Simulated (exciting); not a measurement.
## BN: 7 runs along one coordinate

System: BN (F-43m, 2 atoms in the cell).
Method: Kohn-Sham DFT of a periodic cell, PBE, all-electron LAPW+lo, shipped species files, no spin polarisation (exciting sodium).

The 7 runs differ only in the geometry, by an even scaling of the cell at fixed fractional positions. The structure derives from a Materials Project entry.

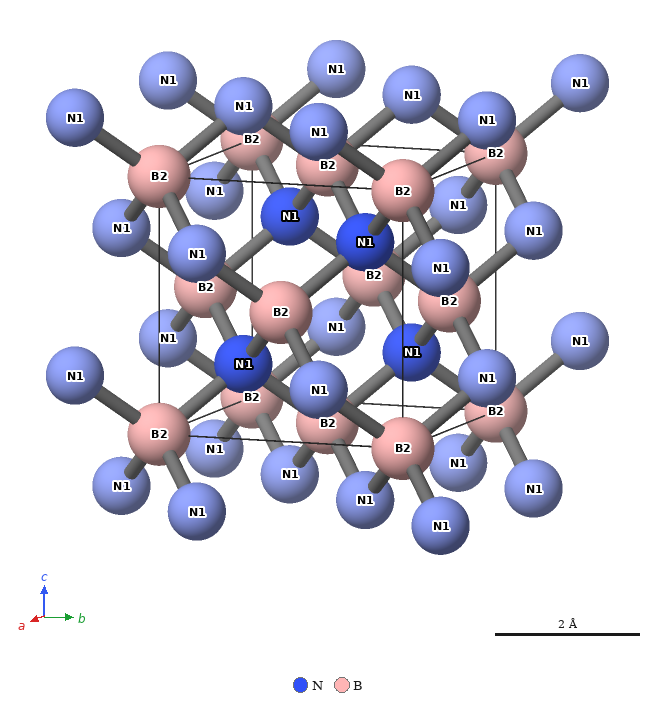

Figure 1. The structure of run 4 (ball-and-stick view of the cell 4 times as large as that of the calculation, set on its symmetry axes, seen slightly off an axis; neighbours outside the cell are drawn fainter; atoms are numbered from 1 in the order of the input).

**Input of run 4**
```
<input>
  <title>BN</title>
  <structure speciespath="./" tshift="false">
    <crystal scale="1">
      <basevect>0.000000000000 3.426075353673 3.426075353673</basevect>
      <basevect>3.426075353673 0.000000000000 3.426075353673</basevect>
      <basevect>3.426075353673 3.426075353673 0.000000000000</basevect>
    </crystal>
    <species speciesfile="N.xml" rmt="1.38">
      <atom coord="0.250000000000 0.250000000000 0.250000000000"/>
    </species>
    <species speciesfile="B.xml" rmt="1.38">
      <atom coord="0.000000000000 0.000000000000 0.000000000000"/>
    </species>
  </structure>
  <groundstate do="fromscratch" ngridk="13 13 13" rgkmax="7.5" gmaxvr="15" lmaxapw="10" lmaxmat="10" lmaxvr="8" xctype="GGA_PBE" stype="Fermi Dirac" swidth="0.00183747" nempty="10" ValenceRelativity="iora*" epsengy="1e-05" epspot="1e-05" maxscl="60" tforce="true" outputlevel="normal"/>
  <properties>
    <chargedensityplot>
      <plot3d>
        <box grid="13 13 13">
          <origin coord="0 0 0"/>
          <point coord="1 0 0"/>
          <point coord="0 1 0"/>
          <point coord="0 0 1"/>
        </box>
      </plot3d>
    </chargedensityplot>
    <elfplot>
      <plot3d>
        <box grid="13 13 13">
          <origin coord="0 0 0"/>
          <point coord="1 0 0"/>
          <point coord="0 1 0"/>
          <point coord="0 0 1"/>
        </box>
      </plot3d>
    </elfplot>
    <exccplot>
      <plot3d>
        <box grid="13 13 13">
          <origin coord="0 0 0"/>
          <point coord="1 0 0"/>
          <point coord="0 1 0"/>
          <point coord="0 0 1"/>
        </box>
      </plot3d>
    </exccplot>
  </properties>
</input>
```

Command:
```bash
OMP_NUM_THREADS=1 exciting_smp
```

Run 2 has the same physical settings and fractional positions; its lattice vectors (Å) are:
```
   0.000000    1.788498    1.788498
   1.788498    0.000000    1.788498
   1.788498    1.788498    0.000000
```

**Results, with one run withheld**

```tsv
run	volume per atom (Å³)	free energy per atom, from the lowest run given (meV)	gap on the mesh (eV)
1	5.602	26.57	4.61
2	5.721	?	?
3	5.840	2.63	4.56
4	5.959	0.00	4.54
5	6.078	2.91	4.51
6	6.198	10.85	4.49
7	6.317	23.35	4.47
```

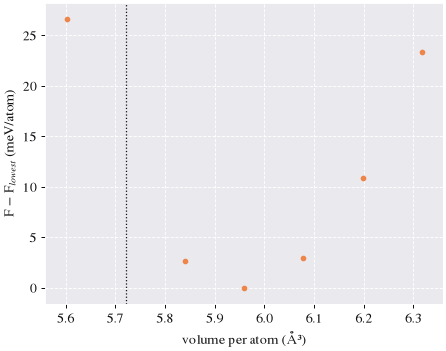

Figure 2. Free energy per atom of the runs given; the dotted line marks run 2.

Fit the runs given and predict run 2.

A cubic polynomial in V^(−2/3) (the Birch–Murnaghan form), fitted to the 6 runs given, misses them by at most 0.02 meV per atom. With x = V^(−2/3) − 0.30315 Å⁻², it reads F = 0.26952 − 419.76 x + 1.6789e+05 x² − 86179 x³ (meV per atom). At run 2 it gives 11.28 meV per atom, and the run itself gives 11.25. The fit has its minimum at 5.954 Å³ per atom, where V d²F/dV² gives 371 GPa: the bulk modulus at this level, since symmetry fixes the shape and the positions. The gap on the mesh goes, without turning, from 4.61 eV in run 1 to 4.47 eV in run 7; run 2 has 4.58 eV. These are gaps of this functional on this mesh, which can miss the band edges; they aren't the measured gap.

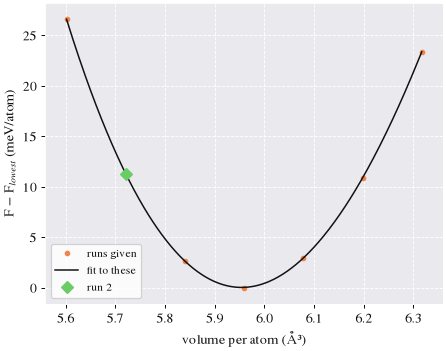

Figure 3. The fit and the withheld run.

**Some lines of the output (run 2)**
```
[...]
 Estimated fundamental gap                  :         0.16848302
 Absolute change in total energy   (target) :  0.106768E-03  ( 0.100000E-04)
 Total energy                               :       -79.69658847
 Fermi energy                               :         0.45452017
 Estimated fundamental gap                  :         0.16848389
 Absolute change in total energy   (target) :  0.194370E-04  ( 0.100000E-04)
 Total energy                               :       -79.69658797
 Fermi energy                               :         0.45452018
 Estimated fundamental gap                  :         0.16848387
 Absolute change in total energy   (target) :  0.494960E-06  ( 0.100000E-04)
 Total energy                               :       -79.69658825
 Estimated fundamental gap                  :         0.16848388
 Absolute change in total energy   (target) :  0.273273E-06  ( 0.100000E-04)
 Total energy                               :       -79.69658817
```

Wall times with 2 atoms in the input: PBE equation of state (6 runs), 2 to 2.4 min each; PBE single point, 2.8 min. They ran on one thread of Arm Neoverse V2. The times give a sense of scale, and aren't a controlled comparison. The hosts were shared with other jobs.
